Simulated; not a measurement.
# AlP: how the gap follows the volume

AlP (space group F4̄3m, No. 216), a = 5.478 Å. The volume was set and the cell shape and atoms relaxed; bands by the unnamed code with r²SCAN. The gap is that between the band edges, searched over the whole zone.

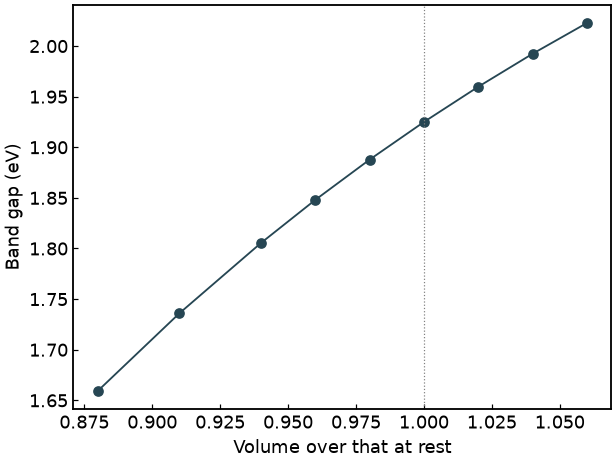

Around the cell at rest the gap widens as the crystal expands: dE_g/d(ln V) is 1.8 eV, or −20 meV/GPa. Gaps from r²SCAN tend to fall short of measured ones.

Values given without a source come from calculations.

Wall times in the study that this comes from, which may hold more runs than are used here (unnamed code, r2SCAN, AlP, 2 atoms, cutoff 500 eV), all on 4 threads of Intel Xeon at 2.50GHz (Skylake/Cascade Lake), shared host:

| run | k-mesh | dense mesh | runs | wall time |
| --- | --- | --- | --- | --- |
| SCF | 6×6×6 | – | 1 | 7 s |
| cell relaxation | 8×8×8 | – | 2 | 13 to 27 s each |
| SCF | 8×8×8 | – | 9 | 4.2 to 7.2 s each |
| SCF, dense-mesh levels and bands, from a saved state | 8×8×8 | 14×14×14 | 9 | 6.6 to 10 s each |
| SCF and states at listed k-points, from a saved state | 8×8×8 | – | 9 | 6.3 to 9.4 s each |

Each time is that of one step. Some steps read the files of earlier runs, which need not all be listed here.
